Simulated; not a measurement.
**MnCO3: single-point calculation (part 1 of 2)**

The run: single-point calculation of MnCO3 (10 atoms in the cell). Method and program: DFT PBE+U, scalar-relativistic, plane waves, PAW, Ueff = 3.9 eV on Mn d, spin-polarised.

The structure derives from a Materials Project entry. Figures and captions count atoms from 1; the log counts them from 0 in places.

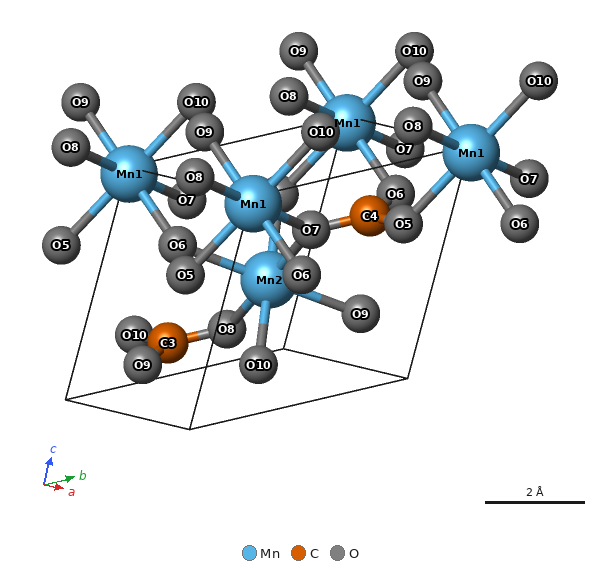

The structure as given in the input (ball-and-stick view of the cell of the calculation, seen at an oblique angle; bonded neighbours outside the cell are drawn too; atoms are numbered from 1 in the order of the input).

**Summary**

- outcome: converged
- space group (tolerance 0.01 Å): R3c (161)
- electrons treated: 74
- free energy: −11699.9908 eV
- Fermi energy: 12.254 eV
- gap on the k-point mesh: 3.25 eV
- net moment of the cell: 10.00 μB
- integrated absolute moment: 10.00 μB
- pressure: 50.66 GPa
- largest force (length of the vector): 4.230 eV/Å
- hardware: 2 threads of AMD EPYC (Zen 3), 189 GiB of memory available, shared host
- wall time: 3.1 min (CPU time 5.5 min)
- peak memory: 0.59 GiB

**Remarks**

The electronic state found may not be the lowest one. The program warns: another magnetic order may lie lower.

**Input**
```yaml
crystal:
  lattice:
    - [-2.2629270154, 3.9195045645, 0.0]
    - [-4.5258540308, 0.0, 0.0]
    - [-2.2629270154, 1.3065015215, 4.8965980017]
  atoms:
    - { symbol: Mn, position: [0.01012372, 0.01012372, 0.96962884], spin: 4.27 }
    - { symbol: Mn, position: [0.51012372, 0.51012372, 0.46962884], spin: 4.27 }
    - { symbol: C, position: [0.25967879, 0.25967879, 0.22096363], spin: 0.02 }
    - { symbol: C, position: [0.75967879, 0.75967879, 0.72096363], spin: 0.02 }
    - { symbol: O, position: [0.03050031, 0.75895605, 0.72068822], spin: 0.03 }
    - { symbol: O, position: [0.48985542, 0.03050031, 0.72068822], spin: 0.03 }
    - { symbol: O, position: [0.75895605, 0.48985542, 0.72068822], spin: 0.03 }
    - { symbol: O, position: [0.25895605, 0.53050031, 0.22068822], spin: 0.03 }
    - { symbol: O, position: [0.53050031, 0.98985542, 0.22068822], spin: 0.03 }
    - { symbol: O, position: [0.98985542, 0.25895605, 0.22068822], spin: 0.03 }
magnetization:
  spin_polarized: true
basis:
  ecutwfc: 420
  fft_grid_basis: typed
kpoints:
  mp_grid: { grid: [6, 6, 6] }
hamiltonian:
  xc: pbe
  hubbard: { sites: [{ species: Mn, l: d, u_eff: 3.9 }] }
  pseudopotentials: { kind: paw }
scf:
  occupations: { method: gaussian, width: 0.05 }
output:
  forces: true
  stress: true
  eigenvalues: true
  bader: true
  write_density: true
  volumetric_format: npy
  populations: true
  elf: true
```

Launched with:
```bash
dft run input.yaml --threads 2 --pin off --max-ram 4096MiB --backend cpu --events-out ev --progress --plain --runs-dir out
```

**Output**
```
Mn: projections on atomic orbitals take those of the free atom [Ne] 3s2 3p6 3d5 4s2, of charge +0.00 (hamiltonian.pseudopotentials.projection_atoms); the dataset's partial waves leave at most 9.0e-7 of an orbital's norm unspanned inside its sphere
C: projections on atomic orbitals take those of the free atom [He] 2s2 2p2, of charge +0.00 (hamiltonian.pseudopotentials.projection_atoms); the dataset's partial waves leave at most 3.7e-9 of an orbital's norm unspanned inside its sphere
O: projections on atomic orbitals take those of the free atom [He] 2s2 2p4, of charge +0.00 (hamiltonian.pseudopotentials.projection_atoms); the dataset's partial waves leave at most 1.9e-8 of an orbital's norm unspanned inside its sphere
Engine: dft, x86_64-unknown-linux-gnu
Pseudopotentials: kind: paw
Pseudopotential: Mn, paw, valence charge 15, recommended cutoff 420 eV (normal), Mn.paw
Pseudopotential: C, paw, valence charge 4, recommended cutoff 420 eV (normal), C.paw
Pseudopotential: O, paw, valence charge 6, recommended cutoff 420 eV (normal), O.paw
Functional definition: PBE
  parameter kappa = 0.804
  parameter beta = 0.06672455060314922
  exchange = pbe_x(kappa = kappa, mu = beta*pi^2/3)
  correlation = pbe_c(beta = beta)
Crystal: 10 atoms, lattice volume = 86.861 Å³
Basis set: ecut = 420 eV, 1673 PW (Γ), exchange–correlation on 64×64×80 points (8 copies of the dense FFT grid, shifted against one another)
Bands: 52, of which v1, the nominal top of the filled ones, is band 37 counted from 1 (36 counted from 0)
Symmetry: 6 space group operations
Space group: R3c (ITA 161), of the structure as read, at distance tolerance 4.4e-5 Å
Magnetic group: BNS 161.69 (UNI 1299), of the structure as read, at distance tolerance 4.4e-5 Å
k-points: 32 of 216 (time reversal used)
Non-local potential: Mn, projectors of the file, l = 0: 3, l = 1: 2, l = 2: 3, l = 3: 1
Non-local potential: C, projectors of the file, l = 0: 2, l = 1: 2, l = 2: 1
Non-local potential: O, projectors of the file, l = 0: 2, l = 1: 2, l = 2: 1
PAW form: soft (Blöchl's): semilocal exchange-correlation on the pseudo side does not see the compensation charge
PAW one-centre angular grid: Mn, 590 points (default); XC on 64 Gauss nodes
PAW one-centre angular grid: C, 110 points (default); XC on 64 Gauss nodes
PAW one-centre angular grid: O, 110 points (default); XC on 64 Gauss nodes
Initial density: superposition of atomic densities (chi_scale 0.1, normalization cell, long waves kept (reshape's long-wave potential 0.01 eV rms))
Starting moments: Σ|m| = 8.76 μB on 10 of 10 sites
Initial wavefunctions: pseudopotential atomic-orbital guess
Functional: x = pbe(κ = 0.804, μ = 0.2195149727645171), c = pbe(β = 0.06672455060314922)
SCF iter   1: F=—  HF=-11712.381147 eV  |F-HF|=—  |Δ(HF+E_count)|=         —  Δρ=1.97e-1 (↑1.33e-1 ↓1.97e-1)  dr2=1.01e2  dr2_m=1.07e0  M=7.575 μB ∫|m|=7.591 μB  β_m=0.30  ethr=3.10e-3  ⟨swp⟩=6.5  Hψ=12958  notcnv=0  defer=5
preconditioner: auto → Kerker (q_TF=auto, 2.656 Å⁻¹)  [metal: Δε(μ)=0.002 eV  Ē_g=15.687 eV  σ=0.050 eV  W_gap=0.02  n_scr=22 (ndim 8)  ℏωp=30.3 eV  f_vac=0.000  D(μ)=12.15/eV (n_scr^D=198)]
spin=Collinear: Kerker preconditioning applied to the charge; magnetization (m = ρ↑ − ρ↓) channel mixes plain (no charge-response kernel on spin).
SCF iter   2: F=—  HF=-11701.594758 eV  |F-HF|=—  |Δ(HF+E_count)|=    1.08e1  Δρ=8.54e-2 (↑8.54e-2 ↓5.49e-2)  dr2=9.49e0  dr2_m=1.90e0  M=10.000 μB ∫|m|=10.000 μB  β_m=1.00  ethr=3.10e-3  ⟨swp⟩=3.6  Hψ=7897  notcnv=0  defer=449
preconditioner: auto → Resta (q_TF=auto, 2.656 Å⁻¹)  ε∞=4.4  [insulator: Δε(μ)=1.888 eV  Ē_g=16.399 eV  σ=0.050 eV  W_gap=1.00  n_scr=22 (ndim 8)  ℏωp=30.3 eV  f_vac=0.000  D(μ)=0.00/eV (n_scr^D=0)  ε∞_Penn≈4.4]
spin=Collinear: Resta preconditioning applied to the charge; magnetization (m = ρ↑ − ρ↓) channel mixes plain (no charge-response kernel on spin).
SCF iter   3: F=—  HF=-11699.804785 eV  |F-HF|=—  |Δ(HF+E_count)|=    1.79e0  Δρ=3.39e-2 (↑3.39e-2 ↓2.78e-2)  dr2=3.47e0  dr2_m=3.09e-2  M=10.000 μB ∫|m|=10.000 μB  β_m=0.30  ethr=3.10e-3  ⟨swp⟩=2.6  Hψ=6105  notcnv=0  defer=386
SCF iter   4: F=—  HF=-11699.533199 eV  |F-HF|=—  |Δ(HF+E_count)|=   2.72e-1  Δρ=1.89e-2 (↑1.89e-2 ↓1.36e-2)  dr2=7.13e-1  dr2_m=1.87e-2  M=10.000 μB ∫|m|=10.001 μB  β_m=0.30  ethr=3.10e-3  ⟨swp⟩=2.5  Hψ=5903  notcnv=0  defer=366
Mixer restart at iter 4: flushing history
spin-set hold released at iteration 4 (site moments contracting): the magnetisation degrees of freedom join the quasi-Newton model from the next iteration; the mixer history was flushed
SCF iter   5: F=—  HF=-11699.722750 eV  |F-HF|=—  |Δ(HF+E_count)|=   1.90e-1  Δρ=1.33e-2 (↑1.33e-2 ↓9.18e-3)  dr2=3.48e-1  dr2_m=1.21e-2  M=10.000 μB ∫|m|=10.001 μB  β_m=0.64  ethr=9.63e-4  ⟨swp⟩=2.0  Hψ=3850  notcnv=0  defer=366
SCF iter   6: F=—  HF=-11699.983337 eV  |F-HF|=—  |Δ(HF+E_count)|=   2.61e-1  Δρ=3.88e-3 (↑3.88e-3 ↓2.69e-3)  dr2=2.69e-2  dr2_m=1.12e-3  M=10.000 μB ∫|m|=10.001 μB  β_m=0.65  ethr=4.70e-4  ⟨swp⟩=2.7  Hψ=5702  notcnv=0  defer=366
SCF iter   7: F=—  HF=-11699.988222 eV  |F-HF|=—  |Δ(HF+E_count)|=   4.89e-3  Δρ=1.38e-3 (↑1.38e-3 ↓1.22e-3)  dr2=3.78e-3  dr2_m=2.62e-4  M=10.000 μB ∫|m|=10.002 μB  β_m=0.81  ethr=3.64e-5  ⟨swp⟩=2.0  Hψ=5432  notcnv=0  defer=366
SCF iter   8: F=—  HF=-11699.990646 eV  |F-HF|=—  |Δ(HF+E_count)|=   2.42e-3  Δρ=4.94e-4 (↑4.94e-4 ↓3.26e-4)  dr2=3.81e-4  dr2_m=5.26e-5  M=10.000 μB ∫|m|=10.002 μB  β_m=0.76  ethr=5.11e-6  ⟨swp⟩=2.0  Hψ=5130  notcnv=0  defer=366
SCF iter   9: F=—  HF=-11699.990782 eV  |F-HF|=—  |Δ(HF+E_count)|=   1.36e-4  Δρ=1.20e-4 (↑1.20e-4 ↓1.14e-4)  dr2=4.00e-5  dr2_m=1.02e-6  M=10.000 μB ∫|m|=10.002 μB  β_m=0.88  ethr=5.14e-7  ⟨swp⟩=2.0  Hψ=5209  notcnv=0  defer=366
SCF iter  10: F=—  HF=-11699.990843 eV  |F-HF|=—  |Δ(HF+E_count)|=   6.04e-5  Δρ=4.45e-5 (↑3.67e-5 ↓4.45e-5)  dr2=3.94e-6  dr2_m=8.95e-8  M=10.000 μB ∫|m|=10.002 μB  β_m=0.88  ethr=5.40e-8  ⟨swp⟩=2.3  Hψ=5150  notcnv=0  defer=366
SCF iter  11: F=—  HF=-11699.990844 eV  |F-HF|=—  |Δ(HF+E_count)|=   1.65e-6  Δρ=1.93e-5 (↑1.93e-5 ↓8.94e-6)  dr2=1.83e-7  dr2_m=1.14e-7  M=10.000 μB ∫|m|=10.002 μB  β_m=0.94  ethr=5.33e-9  ⟨swp⟩=2.0  Hψ=5196  notcnv=0  defer=366
SCF iter  12: F=-11699.990844 eV  HF=-11699.990844 eV  |F-HF|=1.17e-8  |Δ(HF+E_count)|=   1.68e-7  Δρ=2.51e-6 (↑2.51e-6 ↓1.79e-6)  dr2=8.34e-9  dr2_m=1.62e-9  M=10.000 μB ∫|m|=10.002 μB  ethr=1.35e-10  ⟨swp⟩=14.2  Hψ=17387  notcnv=0
SCF 1 converged in 12 iterations: F = -11699.990844 eV  dr2 = 8.34e-9
  greatest PAW one-centre occupation: 1.005 electrons in one spin orbital (limit 2), on the Mn atom at site 0 (counted from 0), in its partial waves of l = 1
```

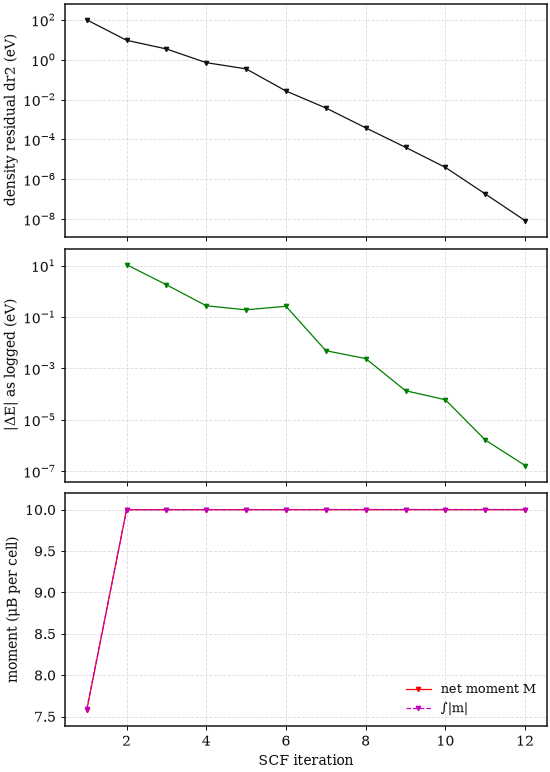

Convergence of the self-consistent field: density residual dr2, size of the energy change and magnetic moment against the SCF iteration. The residual falls at every step. The net moment goes from 7.6 to 10.0 μB per cell.

```
WARN: an SCF from ferrimagnetic starting moments (-4.63, 4.63, 0.02, 0.02, 0.03, 0.03, 0.03, 0.03, 0.03, 0.03 Bohr magnetons, atom by atom) was not made, by what the run has read of turns of its moments that order reads lower: the deck asks for what bars it, or types moments that do (magnetization.spin_polarized, in the input reference, names some of the keys), or the run goes by scf.lower_state_search: light, the default, which as a rule tries one only behind a close that has lost an order of both signs, or on which an open d or half-filled 4f shell of a PAW file has lost a moment that was set nearer to Hund's than to what is left; or, under a Hubbard U, one that names an f shell that the input leaves bare beside given moments, or a larger moment for a shell of low spin that is given one. standard, with a start from the atoms, tries one behind each close (in a relaxation, ahead of its steps or at their end). To set out from that order, type those moments (crystal.atoms[].spin; where shells were raised to Hund's moment, beside crystal.symmetry.detect: false) under scf.lower_state_search: light. The bands of the close that named these starting moments, or of the one ahead of a search that led to it (under cold or Methfessel-Paxton smearing those of the Gaussian ahead of it) read a cost of -68.78 meV for the turn to them, carried on from a small turn (-68.78 by the pairs of d shells alone)
SCF converged after 12 iterations
Magnetization: 10.0000 μB (42.0000 up, 32.0000 down)
Absolute magnetization: 10.0017 μB (∫|ρ↑−ρ↓|, with the PAW one-centre terms)
Spin contamination: 0.0097 ħ² per cell (⟨S²⟩ above its minimum at these occupations)
Per-site moments (μB) at R_I (Å): [(4.127870138578706, 0.8535561815435533), (4.127870138578703, 0.8535561815435533), (0.0200963831713784, 0.5046709949186952), (0.020096383171378292, 0.5046709949186952), (0.038647930439831266, 0.5046709949186952), (0.03864793043983134, 0.5046709949186955), (0.03864793043983136, 0.5046709949186956), (0.038647930439831286, 0.5046709949186956), (0.03864793043983129, 0.5046709949186952), (0.03864793043983129, 0.5046709949186955)]
Free energy (F): -11699.990844 eV
Harris-Foulkes:  -11699.990844 eV  (|F-HF|=1.17e-8)
Internal energy: -11699.990844 eV  (E = F + TS)
E sigma→0 (E₀):  -11699.990844 eV
Fermi energy:    12.254074 eV
```
